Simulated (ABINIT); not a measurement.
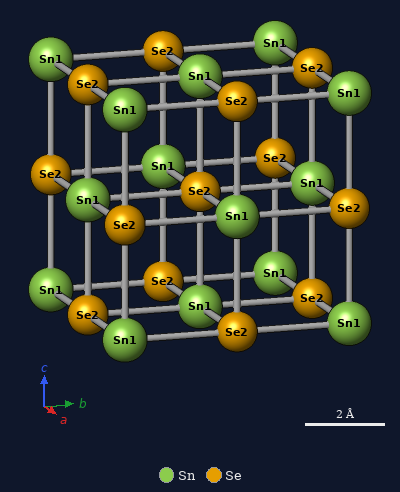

The input geometry (ball-and-stick view of the cell 4 times as large as that of the calculation, set on its symmetry axes, seen slightly off an axis; atoms are numbered from 1 in the order of the input). Near neighbours in the crystal (not all of them lie inside the picture): Sn has 6 Se at 3.01 Å; Se has 6 Sn at 3.01 Å.

Dielectric calculation, with input and output: SnSe (part 1 of 3)

The run: dielectric calculation of SnSe (Fm-3m, 2 atoms in the cell). Method and program: Kohn-Sham DFT of a periodic cell, LDA, PseudoDojo NC SR LDA v0.4.1 standard, no spin polarisation (ABINIT 10.8.3).

The structure derives from an entry of the Crystallography Open Database.

## Input file
```
ndtset 3

pp_dirpath "./"
pseudos "Sn.upf, Se.upf"

acell 4.2567828227 4.2567828227 4.2567828227 Angstrom
rprim
     0.0000000000     0.7071067812     0.7071067812
     0.7071067812     0.0000000000     0.7071067812
     0.7071067812     0.7071067812     0.0000000000
ntypat 2
znucl 50 34
natom 2
typat 1 2
xred
            0.0            0.0            0.0
            1/2            1/2            1/2

ecut 1088.455450 eV

ngkpt 4 4 4
nshiftk 4
shiftk
     0.5000000000     0.5000000000     0.5000000000
     0.5000000000     0.0000000000     0.0000000000
     0.0000000000     0.5000000000     0.0000000000
     0.0000000000     0.0000000000     0.5000000000

ixc 7

nband 15
occopt 1

nstep 80
diemac 6.0

prteig 0
prtebands 0
prtwf 0
prtden 0
prtpot 0

kptopt1 1
tolvrs1 1.0e-15
prtwf1 1

iscf2 -3
rfelfd2 2
rfdir2 1 1 1
getwfk2 1
kptopt2 2
nqpt2 1
qpt2 0.0 0.0 0.0
tolwfr2 1.0e-18
prtwf2 1

rfelfd3 3
rfdir3 1 1 1
getwfk3 1
getddk3 2
kptopt3 2
nqpt3 1
qpt3 0.0 0.0 0.0
tolvrs3 1.0e-10
```

## File mrgddb.in
```
merged_DDB
SnSe
2
runo_DS1_DDB
runo_DS3_DDB
```

## File anaddb.abi
```
ddb_filepath "merged_DDB"
output_file "anaddb.abo"
outdata_prefix "ana"
asr 1
chneut 1
dipdip 1
dieflag 2
enunit 0
```

Hardware: 1 thread of Intel Xeon @ 2.90GHz (Ice Lake), 32 GiB of memory available, shared host.

Launch command:
```bash
abinit run.abi > log 2>&1
mrgddb < mrgddb.in > mrgddb.log 2>&1
anaddb anaddb.abi > anaddb.log 2>&1
```

## The program's output
```
.Version 10.8.3 of ABINIT
 DATASET    1 : space group Fm -3 m (#225); Bravais cF (face-center cubic)
================================================================================
 Values of the parameters that define the memory need for DATASET  1.
     intxc =       0    ionmov =       0      iscf =       7    lmnmax =       6
     lnmax =       6     mgfft =      48  mpssoang =       3    mqgrid =    3001
     natom =       2  nloc_mem =       1    nspden =       1   nspinor =       1
    nsppol =       1      nsym =      48    n1xccc =    2501    ntypat =       2
    occopt =       1   xclevel =       1
       mpw =        4468          nfft =      110592          nkpt =          10
================================================================================
================================================================================

 DATASET    2 : space group Fm -3 m (#225); Bravais cF (face-center cubic)
================================================================================
 Values of the parameters that define the memory need for DATASET  2 (RF).
     intxc =       0      iscf =      -3    lmnmax =       6     lnmax =       6
     mgfft =      48  mpssoang =       3    mqgrid =    3001     natom =       2
  nloc_mem =       1    nspden =       1   nspinor =       1    nsppol =       1
      nsym =      48    n1xccc =    2501    ntypat =       2    occopt =       1
   xclevel =       1
      nfft =      110592          nkpt =         128
================================================================================
================================================================================

 DATASET    3 : space group Fm -3 m (#225); Bravais cF (face-center cubic)
================================================================================
 Values of the parameters that define the memory need for DATASET  3 (RF).
     intxc =       0      iscf =       7    lmnmax =       6     lnmax =       6
     mgfft =      48  mpssoang =       3    mqgrid =    3001     natom =       2
  nloc_mem =       1    nspden =       1   nspinor =       1    nsppol =       1
      nsym =      48    n1xccc =    2501    ntypat =       2    occopt =       1
   xclevel =       1
      nfft =      110592          nkpt =         128
================================================================================
================================================================================

--------------------------------------------------------------------------------
------------- Echo of variables that govern the present computation ------------
--------------------------------------------------------------------------------
 -outvars: echo values of preprocessed input variables --------
            acell      8.0441537124E+00  8.0441537124E+00  8.0441537124E+00 Bohr
              amu      1.18710000E+02  7.89600000E+01
           diemac      6.00000000E+00
             ecut      4.00000000E+01 Hartree
           getddk1          0
           getddk2          0
           getddk3          2
           getwfk1          0
           getwfk2          1
           getwfk3          1
             iscf1          7
             iscf2         -3
             iscf3          7
              ixc           7
           jdtset        1    2    3
                       outvar_i_n : Printing only first  50 k-points.
           kptopt1          1
           kptopt2          2
           kptopt3          2
         kptrlatt        4   -4    4     -4    4    4     -4   -4    4
          kptrlen      4.55046051E+01
            natom           2
            nband1         15
            nband2         15
            nband3         15
           ndtset           3
            ngfft          48      48      48
             nkpt1         10
             nkpt2        128
             nkpt3        128
             nqpt1          0
             nqpt2          1
             nqpt3          1
            nstep          80
             nsym          48
           ntypat           2
        optdriver1          0
        optdriver2          1
        optdriver3          1
           prtden           0
        prtebands           0
           prteig           0
            prtwf1          1
            prtwf2          1
            prtwf3          0
           rfelfd1          0
           rfelfd2          2
           rfelfd3          3
            rprim      0.0000000000E+00  7.0710678120E-01  7.0710678120E-01
                       7.0710678120E-01  0.0000000000E+00  7.0710678120E-01
                       7.0710678120E-01  7.0710678120E-01  0.0000000000E+00
           shiftk      5.00000000E-01  5.00000000E-01  5.00000000E-01
          spgroup         225
           tolvrs1     1.00000000E-15
           tolvrs2     0.00000000E+00
           tolvrs3     1.00000000E-10
           tolwfr1     0.00000000E+00
           tolwfr2     1.00000000E-18
           tolwfr3     0.00000000E+00
            typat      1  2
                       outvars : Printing only first  50 k-points.
           xangst      0.0000000000E+00  0.0000000000E+00  0.0000000000E+00
                       3.0100000000E+00  3.0100000000E+00  3.0100000000E+00
            xcart      0.0000000000E+00  0.0000000000E+00  0.0000000000E+00
                       5.6880756390E+00  5.6880756390E+00  5.6880756390E+00
             xred      0.0000000000E+00  0.0000000000E+00  0.0000000000E+00
                       5.0000000000E-01  5.0000000000E-01  5.0000000000E-01
            znucl       50.00000   34.00000

================================================================================

 chkinp: Checking input parameters for consistency, jdtset=   1.

 chkinp: Checking input parameters for consistency, jdtset=   2.

 chkinp: Checking input parameters for consistency, jdtset=   3.

================================================================================
== DATASET  1 ==================================================================

--- !DatasetInfo
iteration_state: {dtset: 1, }
dimensions: {natom: 2, nkpt: 10, mband: 15, nsppol: 1, nspinor: 1, nspden: 1, mpw: 4468, }
cutoff_energies: {ecut:  40.0, pawecutdg:  -1.0, }
electrons: {nelect:   3.00000000E+01, charge:   0.00000000E+00, occopt:   1.00000000E+00, tsmear:   1.00000000E-02, }
meta: {optdriver: 0, ionmov: 0, optcell: 0, iscf: 7, paral_kgb: 0, }
...

 Exchange-correlation functional for the present dataset will be:
  LDA: Perdew-Wang 92 LSD fit to Ceperley-Alder data - ixc=7
  J.P.Perdew and Y.Wang, PRB 45, 13244 (1992)

 Real(R)+Recip(G) space primitive vectors, cartesian coordinates (Bohr,Bohr^-1):
 R(1)=  0.0000000  5.6880756  5.6880756  G(1)= -0.0879032  0.0879032  0.0879032
 R(2)=  5.6880756  0.0000000  5.6880756  G(2)=  0.0879032 -0.0879032  0.0879032
 R(3)=  5.6880756  5.6880756  0.0000000  G(3)=  0.0879032  0.0879032 -0.0879032
 Unit cell volume ucvol=  3.6806632E+02 bohr^3
 Angles (23,13,12)=  6.00000000E+01  6.00000000E+01  6.00000000E+01 degrees

 getcut: wavevector=  0.0000  0.0000  0.0000  ngfft=  48  48  48
         ecut(hartree)=     40.000   => boxcut(ratio)=   2.09588

--- Pseudopotential description ------------------------------------------------
- pspini: atom type   1  psp file is ./Sn.upf
  50.00000  14.00000  180309                  znucl, zion, pspdat
12 -1012 2 -1 1608                            pspcod,pspxc,lmax,lloc,mmax
     nproj     2     2     2

- pspini: atom type   2  psp file is ./Se.upf
  34.00000  16.00000  180309                  znucl, zion, pspdat
12 -1012 2 -1 1198                            pspcod,pspxc,lmax,lloc,mmax
     nproj     2     2     2

   1.82573548E+03                                ecore*ucvol(ha*bohr**3)
--------------------------------------------------------------------------------

================================================================================

--- !BeginCycle
iteration_state: {dtset: 1, }
solver: {iscf: 7, nstep: 80, nline: 4, wfoptalg: 0, }
tolerances: {tolvrs: 1.00E-15, }
...

     iter   Etot(hartree)      deltaE(h)  residm     vres2
 ETOT  1  -196.16843639650    -1.962E+02 1.004E+00 1.378E+03
 ETOT  2  -199.58069695648    -3.412E+00 1.011E-01 1.750E+03
 ETOT  3  -199.76453058789    -1.838E-01 7.039E-03 2.460E+02
 ETOT  4  -199.77052632298    -5.996E-03 8.272E-04 2.026E+02
 ETOT  5  -199.78728454628    -1.676E-02 1.654E-04 4.403E+01
 ETOT  6  -199.79056863160    -3.284E-03 2.347E-05 1.057E+01
 ETOT  7  -199.79165990226    -1.091E-03 2.903E-05 3.672E-02
 ETOT  8  -199.79166457153    -4.669E-06 3.066E-07 4.907E-03
 ETOT  9  -199.79166511415    -5.426E-07 4.375E-08 3.977E-04
 ETOT 10  -199.79166516318    -4.903E-08 4.744E-09 3.130E-07
 ETOT 11  -199.79166516372    -5.441E-10 6.237E-10 1.412E-08
 ETOT 12  -199.79166516380    -7.890E-11 7.878E-11 2.115E-10
 ETOT 13  -199.79166516380     2.217E-12 1.378E-11 3.254E-10
 ETOT 14  -199.79166516381    -1.268E-11 1.766E-12 2.904E-12
 ETOT 15  -199.79166516380     1.037E-11 3.582E-13 2.810E-12
 ETOT 16  -199.79166516380    -4.746E-12 4.471E-14 6.212E-13
 ETOT 17  -199.79166516380     2.814E-12 9.853E-15 1.192E-13
 ETOT 18  -199.79166516380     1.620E-12 1.252E-15 1.285E-14
 ETOT 19  -199.79166516380    -1.364E-12 2.806E-16 1.292E-14
 ETOT 20  -199.79166516381    -5.059E-12 3.721E-17 7.164E-16

 At SCF step   20       vres2   =  7.16E-16 < tolvrs=  1.00E-15 =>converged.

 Cartesian components of stress tensor (hartree/bohr^3)
  sigma(1 1)=  1.14166800E-04  sigma(3 2)=  0.00000000E+00
  sigma(2 2)=  1.14166800E-04  sigma(3 1)=  0.00000000E+00
  sigma(3 3)=  1.14166800E-04  sigma(2 1)=  0.00000000E+00

--- !ResultsGS
iteration_state: {dtset: 1, }
comment   : Summary of ground state results
lattice_vectors:
- [  0.0000000,   5.6880756,   5.6880756, ]
- [  5.6880756,   0.0000000,   5.6880756, ]
- [  5.6880756,   5.6880756,   0.0000000, ]
lattice_lengths: [   8.04415,    8.04415,    8.04415, ]
lattice_angles: [ 60.000,  60.000,  60.000, ] # degrees, (23, 13, 12)
lattice_volume:   3.6806632E+02
convergence: {deltae: -5.059E-12, res2:  7.164E-16, residm:  3.721E-17, diffor: null, }
etotal    :  -1.99791665E+02
entropy   :   0.00000000E+00
fermie    :   1.60760815E-01
cartesian_stress_tensor: # hartree/bohr^3
- [  1.14166800E-04,   0.00000000E+00,   0.00000000E+00, ]
- [  0.00000000E+00,   1.14166800E-04,   0.00000000E+00, ]
- [  0.00000000E+00,   0.00000000E+00,   1.14166800E-04, ]
pressure_GPa:  -3.3589E+00
xred      :
- [  0.0000E+00,   0.0000E+00,   0.0000E+00, Sn]
- [  5.0000E-01,   5.0000E-01,   5.0000E-01, Se]
cartesian_forces: # hartree/bohr
- [ -0.00000000E+00,  -0.00000000E+00,  -0.00000000E+00, ]
- [ -0.00000000E+00,  -0.00000000E+00,  -0.00000000E+00, ]
force_length_stats: {min:   0.00000000E+00, max:   0.00000000E+00, mean:   0.00000000E+00, }
...

 Integrated electronic density in atomic spheres:
 ------------------------------------------------
 Atom  Sphere_radius  Integrated_density
    1        2.00000         10.52195251
    2        2.00000         13.19659389
================================================================================

 ----iterations are completed or convergence reached----

 Mean square residual over all n,k,spin=   24.898E-20; max=  37.208E-18
 reduced coordinates (array xred) for    2 atoms
       0.000000000000      0.000000000000      0.000000000000
       0.500000000000      0.500000000000      0.500000000000
 rms dE/dt=  0.0000E+00; max dE/dt=  0.0000E+00; dE/dt below (all hartree)
    1       0.000000000000      0.000000000000      0.000000000000
    2       0.000000000000      0.000000000000      0.000000000000

 cartesian coordinates (angstrom) at end:
    1      0.00000000000000     0.00000000000000     0.00000000000000
    2      3.01000000002685     3.01000000002685     3.01000000002685

 cartesian forces (hartree/bohr) at end:
    1     -0.00000000000000    -0.00000000000000    -0.00000000000000
    2     -0.00000000000000    -0.00000000000000    -0.00000000000000
 frms,max,avg= 0.0000000E+00 0.0000000E+00   0.000E+00  0.000E+00  0.000E+00 h/b

 cartesian forces (eV/Angstrom) at end:
    1     -0.00000000000000    -0.00000000000000    -0.00000000000000
    2     -0.00000000000000    -0.00000000000000    -0.00000000000000
 frms,max,avg= 0.0000000E+00 0.0000000E+00   0.000E+00  0.000E+00  0.000E+00 e/A
 length scales=  8.044153712372  8.044153712372  8.044153712372 bohr
              =  4.256782822700  4.256782822700  4.256782822700 angstroms
 Fermi (or HOMO) energy (hartree) =   0.16076   Average Vxc (hartree)=  -0.38174
 Eigenvalues (hartree) for nkpt=  10  k points:
 kpt#   1, nband= 15, wtk=  0.09375, kpt= -0.1250 -0.2500  0.0000 (reduced coord)
  -1.58637   -1.58637   -1.58632   -1.58632   -1.58632   -0.61887   -0.61864   -0.61864
  -0.61840   -0.61835   -0.32593   -0.06954    0.07629    0.07941    0.14182
 prteigrs : prtvol=0 or 1, do not print more k-points.

--- !EnergyTerms
iteration_state     : {dtset: 1, }
comment             : Components of total free energy in Hartree
kinetic             :  1.25093404372148E+02
hartree             :  5.37258336747267E+01
xc                  : -4.55310796701197E+01
Ewald energy        : -1.12540609179835E+02
psp_core            :  4.96034371129696E+00
local_psp           : -1.52332040492358E+02
non_local_psp       : -7.31675175796643E+01
total_energy        : -1.99791665163806E+02
total_energy_eV     : -5.43660816950003E+03
band_energy         : -2.24082326094560E+01
...

 Cartesian components of stress tensor (hartree/bohr^3)
  sigma(1 1)=  1.14166800E-04  sigma(3 2)=  0.00000000E+00
  sigma(2 2)=  1.14166800E-04  sigma(3 1)=  0.00000000E+00
  sigma(3 3)=  1.14166800E-04  sigma(2 1)=  0.00000000E+00

-Cartesian components of stress tensor (GPa)         [Pressure= -3.3589E+00 GPa]
- sigma(1 1)=  3.35890321E+00  sigma(3 2)=  0.00000000E+00
- sigma(2 2)=  3.35890321E+00  sigma(3 1)=  0.00000000E+00
- sigma(3 3)=  3.35890321E+00  sigma(2 1)=  0.00000000E+00

================================================================================
== DATASET  2 ==================================================================

--- !DatasetInfo
iteration_state: {dtset: 2, }
dimensions: {natom: 2, nkpt: 128, mband: 15, nsppol: 1, nspinor: 1, nspden: 1, mpw: 4468, }
cutoff_energies: {ecut:  40.0, pawecutdg:  -1.0, }
electrons: {nelect:   3.00000000E+01, charge:   0.00000000E+00, occopt:   1.00000000E+00, tsmear:   1.00000000E-02, }
meta: {optdriver: 1, rfelfd: 2, }
...

 mkfilename : getwfk/=0, take file _WFK from output of DATASET   1.

 Exchange-correlation functional for the present dataset will be:
  LDA: Perdew-Wang 92 LSD fit to Ceperley-Alder data - ixc=7
  J.P.Perdew and Y.Wang, PRB 45, 13244 (1992)

 Real(R)+Recip(G) space primitive vectors, cartesian coordinates (Bohr,Bohr^-1):
 R(1)=  0.0000000  5.6880756  5.6880756  G(1)= -0.0879032  0.0879032  0.0879032
 R(2)=  5.6880756  0.0000000  5.6880756  G(2)=  0.0879032 -0.0879032  0.0879032
 R(3)=  5.6880756  5.6880756  0.0000000  G(3)=  0.0879032  0.0879032 -0.0879032
 Unit cell volume ucvol=  3.6806632E+02 bohr^3
 Angles (23,13,12)=  6.00000000E+01  6.00000000E+01  6.00000000E+01 degrees
 setup1 : take into account q-point for computing boxcut.

 getcut: wavevector=  0.0000  0.0000  0.0000  ngfft=  48  48  48
         ecut(hartree)=     40.000   => boxcut(ratio)=   2.09588
--------------------------------------------------------------------------------

 ==>  initialize data related to q vector <==

 The list of irreducible perturbations for this q vector is:
    1)    idir= 1    ipert=   3
    2)    idir= 2    ipert=   3
    3)    idir= 3    ipert=   3

================================================================================
```
